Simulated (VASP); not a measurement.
# Li2ZnCl4 (Fd-3m): formation energy of the defect Li_Zn, part 6 of 6

Aim: the formation energy and local structure of the defect Li_Zn in Li2ZnCl4 (Fd-3m). The start is a computed cell from the Materials Project.

VASP 6.6.1, plane waves and PAW; the level of theory is named at each step.

So far. Step 7 (Relaxing the defect, spin collinear, charge 0): Levels at the Fermi energy are partly filled: the carrier is shared among close levels or spread over a band.

### Step 8. Relaxing the defect, charge -1

This step: PBEsol; plane waves and PAW (Li, Zn, Cl) (VASP 6.6.1).

This cell carries charge -1, set by NELECT and balanced by a uniform background.

INCAR reads:

```
SYSTEM = Li17Zn7Cl32
PREC = Normal
ENCUT = 300
EDIFF = 1E-05
NELM = 120
ISMEAR = 0
SIGMA = 0.05
LREAL = Auto
ALGO = Fast
GGA = PS
NELECT = 326
LORBIT = 11
LWAVE = True
LCHARG = .FALSE.
NCORE = 4
IBRION = 2
NSW = 50
ISIF = 2
EDIFFG = -0.03
POTIM = 0.4
MAXMIX = 40
ISYM = 0
```

POSCAR reads:

```
Li17Zn7Cl32
1.0
   10.2365805708      0.0000000000      0.0000000000
    0.0000000000     10.2365805708      0.0000000000
    0.0000000000      0.0000000000     10.2365805708
Li Zn Cl
17 7 32
Direct
    0.3750000000      0.3750000000      0.6250000000
    0.3750000000      0.8750000000      0.1250000000
    0.8750000000      0.3750000000      0.1250000000
    0.8750000000      0.8750000000      0.6250000000
    0.3750000000      0.1250000000      0.8750000000
    0.3750000000      0.6250000000      0.3750000000
    0.8750000000      0.1250000000      0.3750000000
    0.8750000000      0.6250000000      0.8750000000
    0.1250000000      0.1250000000      0.6250000000
    0.1250000000      0.6250000000      0.1250000000
    0.6250000000      0.1250000000      0.1250000000
    0.6250000000      0.6250000000      0.6250000000
    0.1250000000      0.3750000000      0.8750000000
    0.1250000000      0.8750000000      0.3750000000
    0.6250000000      0.3750000000      0.3750000000
    0.6250000000      0.8750000000      0.8750000000
    0.2501585600      0.2507994600      0.2471215300
    0.0000000000      0.0000000000      0.0000000000
    0.0000000000      0.5000000000      0.5000000000
    0.5000000000      0.0000000000      0.5000000000
    0.5000000000      0.5000000000      0.0000000000
    0.2500000000      0.7500000000      0.7500000000
    0.7500000000      0.2500000000      0.7500000000
    0.7500000000      0.7500000000      0.2500000000
    0.3759302300      0.1238981100      0.1224363100
    0.3783064600      0.6216935400      0.6216935400
    0.8783064600      0.1216935400      0.6216935400
    0.8783064600      0.6216935400      0.1216935400
    0.3716935400      0.3716935400      0.8716935400
    0.3716935400      0.8716935400      0.3716935400
    0.8716935400      0.3716935400      0.3716935400
    0.8716935400      0.8716935400      0.8716935400
    0.3779001000      0.3784031700      0.3741292400
    0.3783064600      0.8783064600      0.8783064600
    0.8783064600      0.3783064600      0.8783064600
    0.8783064600      0.8783064600      0.3783064600
    0.3716935400      0.1283064600      0.6283064600
    0.3716935400      0.6283064600      0.1283064600
    0.8716935400      0.1283064600      0.1283064600
    0.8716935400      0.6283064600      0.6283064600
    0.1283064600      0.3716935400      0.6283064600
    0.1283064600      0.8716935400      0.1283064600
    0.6283064600      0.3716935400      0.1283064600
    0.6283064600      0.8716935400      0.6283064600
    0.1283064600      0.1283064600      0.8716935400
    0.1283064600      0.6283064600      0.3716935400
    0.6283064600      0.1283064600      0.3716935400
    0.6283064600      0.6283064600      0.8716935400
    0.1231926800      0.3770730700      0.1210237800
    0.1216935400      0.8783064600      0.6216935400
    0.6216935400      0.3783064600      0.6216935400
    0.6216935400      0.8783064600      0.1216935400
    0.1182484300      0.1221626700      0.3720412100
    0.1216935400      0.6216935400      0.8783064600
    0.6216935400      0.1216935400      0.8783064600
    0.6216935400      0.6216935400      0.3783064600
```

KPOINTS reads:

```
Automatic mesh
0
Gamma
1 1 1
0 0 0
```

Potentials, in the order of the species: Li, Zn and Cl (PBE family, release 64).

On the command line:

```bash
> mpirun -np 4 vasp_gam
```

Output:

```text
[... set-up lines as in an earlier step ...]
 entering main loop
       N       E                     dE             d eps       ncg     rms          rms(c)
DAV:   1     0.325623427205E+04    0.32562E+04   -0.10799E+05   390   0.119E+03
DAV:   2     0.362210531968E+03   -0.28940E+04   -0.27721E+04   454   0.333E+02
DAV:   3    -0.172827148377E+03   -0.53504E+03   -0.52949E+03   441   0.153E+02
DAV:   4    -0.200984472337E+03   -0.28157E+02   -0.28011E+02   452   0.417E+01
DAV:   5    -0.201628412898E+03   -0.64394E+00   -0.64300E+00   460   0.692E+00BRMIX: very serious problems
 the old and the new charge density differ
 old charge density:   325.00000 new  325.99977
    0.198E+01
RMM:   6    -0.192920724099E+03    0.87077E+01   -0.20630E+01   390   0.997E+00    0.170E+01
RMM:   7    -0.191947816283E+03    0.97291E+00   -0.12326E+01   390   0.677E+00    0.731E+00
RMM:   8    -0.192052061131E+03   -0.10424E+00   -0.27590E+00   424   0.353E+00    0.455E+00
RMM:   9    -0.191975575016E+03    0.76486E-01   -0.90675E-01   390   0.272E+00    0.147E+00
RMM:  10    -0.191961725232E+03    0.13850E-01   -0.19080E-01   400   0.125E+00    0.396E-01
RMM:  11    -0.191966619355E+03   -0.48941E-02   -0.66018E-02   406   0.472E-01    0.304E-01
RMM:  12    -0.191967010485E+03   -0.39113E-03   -0.14198E-02   401   0.249E-01    0.129E-01
RMM:  13    -0.191966883544E+03    0.12694E-03   -0.38123E-03   399   0.133E-01    0.590E-02
RMM:  14    -0.191967000121E+03   -0.11658E-03   -0.13205E-03   446   0.704E-02    0.375E-02
RMM:  15    -0.191966975533E+03    0.24588E-04   -0.14968E-04   358   0.272E-02    0.246E-02
RMM:  16    -0.191966968748E+03    0.67850E-05   -0.43574E-05   304   0.136E-02
   1 F= -.19196697E+03 E0= -.19196697E+03  d E =-.191967E+03
 curvature:   0.00 expect dE= 0.000E+00 dE for cont linesearch  0.000E+00
 trial: gam= 0.00000 g(F)=  0.158E+00 g(S)=  0.000E+00 ort = 0.000E+00 (trialstep = 0.100E+01)
 search vector abs. value=  0.158E+00
 bond charge predicted
       N       E                     dE             d eps       ncg     rms          rms(c)
DAV:   1    -0.192077040232E+03   -0.11006E+00   -0.10291E+01   428   0.487E+00    0.168E+00
RMM:   2    -0.192109696256E+03   -0.32656E-01   -0.34981E-01   390   0.102E+00    0.321E-01
RMM:   3    -0.192109575253E+03    0.12100E-03   -0.47303E-02   390   0.462E-01    0.396E-01
RMM:   4    -0.192107192903E+03    0.23823E-02   -0.98041E-03   390   0.200E-01    0.272E-01
RMM:   5    -0.192106616862E+03    0.57604E-03   -0.91617E-03   403   0.128E-01    0.119E-01
RMM:   6    -0.192106614498E+03    0.23641E-05   -0.96770E-04   392   0.683E-02    0.618E-02
RMM:   7    -0.192106639579E+03   -0.25081E-04   -0.30405E-04   384   0.336E-02    0.195E-02
RMM:   8    -0.192106629218E+03    0.10361E-04   -0.11124E-04   328   0.189E-02    0.115E-02
RMM:   9    -0.192106630625E+03   -0.14069E-05   -0.38752E-05   268   0.111E-02
   2 F= -.19210663E+03 E0= -.19210663E+03  d E =-.139662E+00
[...]
3 F= -.19231087E+03 E0= -.19231087E+03  d E =-.343900E+00
[...]
4 F= -.19231375E+03 E0= -.19231375E+03  d E =-.346785E+00
[...]
5 F= -.19233878E+03 E0= -.19233878E+03  d E =-.250240E-01
[...]
6 F= -.19234237E+03 E0= -.19234237E+03  d E =-.286171E-01
[...]
7 F= -.19234892E+03 E0= -.19234892E+03  d E =-.654691E-02
[...]
8 F= -.19235753E+03 E0= -.19235753E+03  d E =-.151623E-01
 curvature:  -5.28 expect dE=-0.409E-02 dE for cont linesearch -0.689E-06
 trial: gam= 0.15606 g(F)=  0.775E-03 g(S)=  0.000E+00 ort = 0.252E-04 (trialstep = 0.298E+01)
 search vector abs. value=  0.901E-03
 bond charge predicted
       N       E                     dE             d eps       ncg     rms          rms(c)
DAV:   1    -0.192357772889E+03   -0.24404E-03   -0.41039E-01   428   0.125E+00    0.360E-01
RMM:   2    -0.192360446027E+03   -0.26731E-02   -0.18800E-02   390   0.291E-01    0.564E-01
RMM:   3    -0.192359051287E+03    0.13947E-02   -0.51037E-03   390   0.144E-01    0.210E-01
RMM:   4    -0.192359144227E+03   -0.92940E-04   -0.20645E-03   392   0.865E-02    0.114E-01
RMM:   5    -0.192359159189E+03   -0.14962E-04   -0.36989E-04   392   0.454E-02    0.105E-01
RMM:   6    -0.192359106119E+03    0.53070E-04   -0.26431E-04   375   0.289E-02    0.732E-02
RMM:   7    -0.192359085575E+03    0.20544E-04   -0.22127E-04   345   0.234E-02    0.427E-02
RMM:   8    -0.192359073605E+03    0.11970E-04   -0.11052E-04   333   0.175E-02    0.290E-02
RMM:   9    -0.192359058970E+03    0.14635E-04   -0.49423E-05   296   0.124E-02    0.281E-02
RMM:  10    -0.192359051989E+03    0.69808E-05   -0.19660E-05   251   0.760E-03
   9 F= -.19235905E+03 E0= -.19235905E+03  d E =-.151926E-02
 trial-energy change:   -0.001519  1 .order   -0.001481   -0.002322   -0.000640
 step:   4.1161(harm=  4.1161)  dis= 0.00515  next Energy=  -192.359135 (dE=-0.160E-02)
 reached required accuracy - stopping structural energy minimisation
 writing wavefunctions
```

It took 62 s on 4 MPI ranks of Intel Xeon 6975P-C (Granite Rapids), shared host; peak memory 0.72 GiB.

OUTCAR, selected parts (step 8):

```text
NELECT = 326

 ion  position               nearest neighbor table
   1  0.375  0.375  0.625-  26 2.53  29 2.53  37 2.53  41 2.53  51 2.53  33 2.57
   2  0.375  0.875  0.125-  30 2.53  34 2.53  38 2.53  42 2.53  52 2.53  25 2.55
   3  0.875  0.375  0.125-  28 2.53  31 2.53  35 2.53  39 2.53  43 2.53  49 2.54
   4  0.875  0.875  0.625-  27 2.53  32 2.53  36 2.53  40 2.53  44 2.53  50 2.53
   5  0.375  0.125  0.875-  29 2.53  34 2.53  37 2.53  45 2.53  55 2.53  25 2.53
   6  0.375  0.625  0.375-  33 2.52  30 2.53  26 2.53  38 2.53  46 2.53  56 2.53
   7  0.875  0.125  0.375-  53 2.49  31 2.53  36 2.53  39 2.53  47 2.53  27 2.53
   8  0.875  0.625  0.875-  28 2.53  32 2.53  35 2.53  40 2.53  48 2.53  54 2.53
   9  0.125  0.125  0.625-  27 2.53  37 2.53  41 2.53  45 2.53  50 2.53  53 2.59
  10  0.125  0.625  0.125-  28 2.53  38 2.53  42 2.53  46 2.53  54 2.53  49 2.54
  11  0.625  0.125  0.125-  39 2.53  43 2.53  47 2.53  52 2.53  55 2.53  25 2.55
  12  0.625  0.625  0.625-  26 2.53  40 2.53  44 2.53  48 2.53  51 2.53  56 2.53
  13  0.125  0.375  0.875-  49 2.52  35 2.53  41 2.53  45 2.53  29 2.53  54 2.53
  14  0.125  0.875  0.375-  30 2.53  36 2.53  42 2.53  46 2.53  50 2.53  53 2.53
  15  0.625  0.375  0.375-  31 2.53  43 2.53  47 2.53  51 2.53  56 2.53  33 2.53
  16  0.625  0.875  0.875-  32 2.53  34 2.53  44 2.53  48 2.53  52 2.53  55 2.53
  17  0.250  0.251  0.247-  25 2.23  49 2.24  33 2.26  53 2.28
  18  0.000  0.000  0.000-  32 2.27  39 2.27  42 2.27  45 2.27
  19  0.000  0.500  0.500-  31 2.27  40 2.27  41 2.27  46 2.27
  20  0.500  0.000  0.500-  30 2.27  37 2.27  44 2.27  47 2.27
  21  0.500  0.500  0.000-  29 2.27  38 2.27  43 2.27  48 2.27
  22  0.250  0.750  0.750-  26 2.27  34 2.27  50 2.27  54 2.27
  23  0.750  0.250  0.750-  27 2.27  35 2.27  51 2.27  55 2.27
  24  0.750  0.750  0.250-  28 2.27  36 2.27  52 2.27  56 2.27
  25  0.376  0.124  0.122-  17 2.23   5 2.53   2 2.55  11 2.55
[...]
55  0.622  0.122  0.878-  23 2.27  11 2.53  16 2.53   5 2.53
  56  0.622  0.622  0.378-  24 2.27  12 2.53  15 2.53   6 2.53

   k-points           NKPTS =      1   k-points in BZ     NKDIM =      1   number of bands    NBANDS=    195

 E-fermi :   0.4621

 k-point     1 :       0.0000    0.0000    0.0000
  band No.  band energies     occupation
    ...
    159       0.0724      2.00000
    160       0.0730      2.00000
    161       0.1902      2.00000
    162       0.1904      2.00000
    163       0.1906      2.00000
    164       4.3600      0.00000
    165       4.7834      0.00000
    166       6.0727      0.00000
    167       6.0739      0.00000
    168       6.0764      0.00000
    ...

  Total        7.2507218      7.2599396      7.2910629     -0.0050790     -0.0078461      0.0004727
  in kB       10.8299661     10.8437342     10.8902211     -0.0075862     -0.0117192      0.0007061
  external PRESSURE =      10.8546405 kB  Pullay stress =       0.0000000 kB

 POSITION                                       TOTAL-FORCE (eV/Angst)
 -----------------------------------------------------------------------------------
      3.83960      3.84014      6.30602        -0.010872     -0.011037      0.002305
      3.83880      9.04267      1.27761        -0.009880      0.004436      0.009544
      9.04116      3.83939      1.27716         0.003642     -0.008967      0.009148
      8.95945      8.95941      6.39573        -0.009742     -0.009576      0.009082
      3.83783      1.27984      9.03783        -0.009357      0.008505      0.006263
      3.83944      6.31448      3.83716        -0.010805     -0.007302     -0.008996
      9.03437      1.27847      3.83592         0.016042      0.009364     -0.007593
      8.95875      6.39623      8.95918        -0.009374      0.009685     -0.011469
      1.27668      1.27919      6.30050         0.011655      0.010945      0.011628
      1.27879      6.31473      1.27701         0.009050     -0.006395      0.008287
      6.31145      1.27925      1.27695        -0.003484      0.011042      0.009755
      6.39539      6.39532      6.39545         0.009959      0.010568      0.009488
      1.27926      3.83881      9.03514         0.007252     -0.007259      0.012488
      1.27644      9.04315      3.83529         0.010626      0.002870     -0.008413
      6.31258      3.84069      3.83710        -0.004780     -0.010528     -0.009899
      6.39595      8.95917      8.95950         0.010032     -0.010229     -0.012197
      2.55656      2.56174      2.55015         0.002465     -0.002882      0.013721
      0.01405      0.01451      0.01188        -0.009037     -0.003641      0.004309
      0.01376      5.10476      5.10402        -0.008603      0.002893     -0.010603
      5.10338      0.01393      5.10448         0.007198     -0.003207     -0.009060
      5.10383      5.10464      0.01174         0.005833      0.002227      0.005794
      2.55920      7.67942      7.67432        -0.007450     -0.003583     -0.002954
      7.67642      2.55900      7.67562         0.005936      0.003228     -0.003493
      7.67605      7.67710      2.55788         0.005429     -0.000739      0.002601
[...]
-----------------------------------------------------------------------------------
    total drift:                               -0.002660     -0.004189      0.006760

  FREE ENERGIE OF THE ION-ELECTRON SYSTEM (eV)
  ---------------------------------------------------
  free  energy   TOTEN  =      -192.3590519891 eV

  energy  without entropy=     -192.3590519891  energy(sigma->0) =     -192.35905199

[... 5 parts as in an earlier step ...]

[... 3 further parts left out ...]
```

The steps of the relaxation:

```csv
step,energy less that of the first step (eV),largest force (eV/Å)
1,0.0000,0.8963
2,-0.1397,0.6585
3,-0.3439,0.1713
4,-0.3468,0.2011
5,-0.3718,0.1045
6,-0.3754,0.1210
7,-0.3819,0.1019
8,-0.3906,0.0437
9,-0.3921,0.0253
```

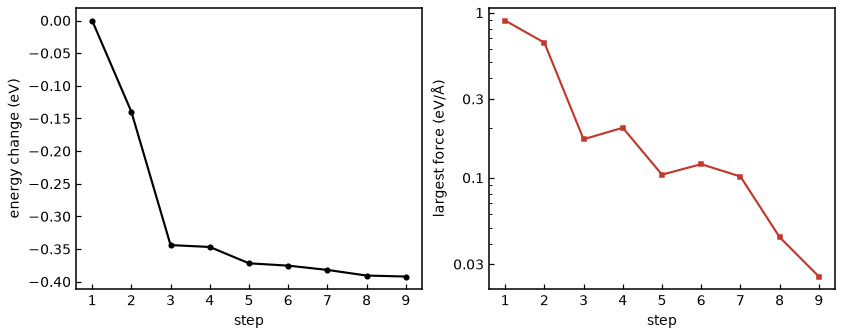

Energy and largest force along the relaxation.

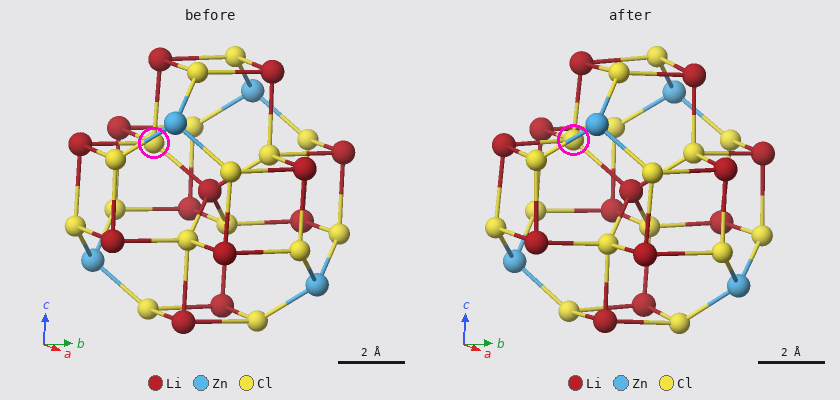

Before and after: the atoms that start within 5 Å of the centre. Cl53, which moves most, is ringed if it is among them.

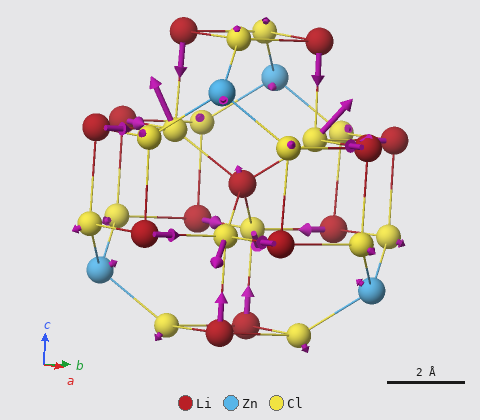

Displacements in the relaxation near the centre, exaggerated; the longest in the cell stands for 0.13 Å.

The atoms that moved most (Å):

```csv
atom,dx,dy,dz,length
Cl53,-0.021,-0.060,0.117,0.133
Cl25,0.079,-0.077,-0.065,0.129
Cl33,0.059,0.054,0.097,0.125
Cl49,-0.073,0.070,-0.051,0.113
Li9,-0.003,0.000,-0.097,0.097
Li1,0.001,0.001,-0.092,0.092
Li11,-0.086,0.000,-0.003,0.086
Li14,-0.003,0.086,-0.003,0.086
```

Numbers from this step:

| Property | Result |
| --- | --- |
| electronic cycles | 90 |
| electrons | 326 |
| free energy (TOTEN) | -192.3591 eV |
| Fermi energy | 0.4621 eV |

The run ended after 9 ionic steps, 0.392 eV below its first step, once the forces on the free atoms met EDIFFG = -0.03.

The 4 first neighbours (Cl) lie 2.27 Å from the site in the perfect crystal and 2.37 Å on average after the relaxation (+4.2 %).

### Step 9. Formation energies

This step: point defect, PBEsol; plane waves and PAW (VASP 6.6.1).

Derived from the runs above.

This step gave:

- formation energy of the neutral defect: 0.7584 eV
- gap of the host: 4.196 eV
- dielectric constant in the correction: 3.213

Formation energies (Zn from its element, Li from its element), with the Fermi level at the valence top and at the conduction bottom (gap 4.20 eV):

```csv
charge,at valence top (eV),at conduction bottom (eV),correction included (eV)
0,0.76,0.76,0.00
−1,1.23,-2.96,0.48
```

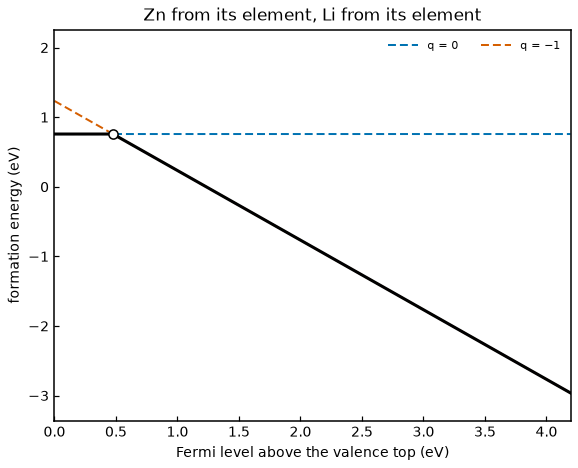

Formation energy against Fermi level; the thick line follows the lowest charge state and circles mark the transition levels.

E_f is E(defect cell) less E(perfect cell), corrected for the atoms exchanged with their references. For charge q, q times the Fermi level (the perfect cell's valence-band top plus E_F) and an image-charge term are added.

References, in eV an atom: Zn -1.593 (crystal P6_3/mmc) and Li -1.961 (crystal Im-3m). They were run at the supercell's cutoff and functional, without U, and count both elements from their own phases.

By charge state:

```csv
charge,"formation energy, Fermi level at the valence-band top (eV)",of which image charge (eV),shift of the far core potentials (eV),moment (μB),largest move from the displaced start (Å)
-1,1.234,0.479,-0.133,no spin,0.13
0,0.758,0.000,-0.146,0.01,0.12
```

The image-charge term is the point-charge Madelung energy over a dielectric constant of 3.21 (electrons alone), scaled by 1 − (1 − 1/ε)/3. The potential shift aligns the single-particle levels and is not added to the energies; levels within 0.4 eV of an edge, or in cells whose shift exceeds 0.2 eV, are left out, since at this cell size they may be band states; some may be the defect's own. The shift reaches 0.15 eV here; since it is left out, levels between charges can be wrong by as much, and with them the order of the charges.

Levels between neighbouring charges run, above the valence-band top: (0/-1) at 0.48 eV. The gap of the perfect cell on its mesh is 4.20 eV; a level outside it means that one of its two charges is never the lower one for a Fermi level in the gap. Without the image-charge terms (0/-1) would lie at 0.00 eV, next to a band edge, so this level is mostly the correction.

### Step 10. Results

| Item | Value |
| --- | --- |
| formation energy at charge -1 | 1.234 eV |
| formation energy at charge 0 | 0.758 eV |
| gap of the host | 4.20 eV |

What this shows: The defect Li_Zn costs 1.23 eV at charge -1 and 0.76 eV at charge 0 with the Fermi level at the valence-band top, with every exchanged atom at the energy of its element. At charge 0: The 4 first neighbours (Cl) lie 2.27 Å from the site in the perfect crystal and 2.36 Å on average after the relaxation (+3.9 %). At charge -1: The 4 first neighbours (Cl) lie 2.27 Å from the site in the perfect crystal and 2.37 Å on average after the relaxation (+4.2 %). With the Fermi level at the valence-band top the lowest of the charge states run is 0, and at the conduction-band bottom -1. Semilocal functionals make the gap too small, so transition levels near the band edges are uncertain. At charge 0 the unpaired carrier holds well under 1 μB and is spread over several levels, so that state is not a localised one at this level and the charge correction does not strictly apply between it and its neighbours. The correction uses the electronic screening alone and is too large for relaxed ions, which shifts the charged states up. Where a line falls below zero the defect would form of itself and pin the Fermi level, or these elemental references lie outside the host's range of stability. The supercell of 56 atoms is small and sampled at the zone centre alone, so interactions between images remain.

[Lines on the potential files, build, host, timing and source positions are cut from VASP's logs without a mark.]

[Logs are printed without paths, hosts, clocks, repeated set-up lines and the standing remarks that a program may print on its own settings, such as how far it seeks lower states.]

[Hosts, paths, dates, database ids (printed as entryN), source tags and the programs' standing remarks are cut or masked in the printed files.]

[Runs that stopped without an error message from VASP are left out.]

[In band tables of VASP the shares of atoms and orbitals are scaled to a sum of 1 inside the atoms' spheres.]
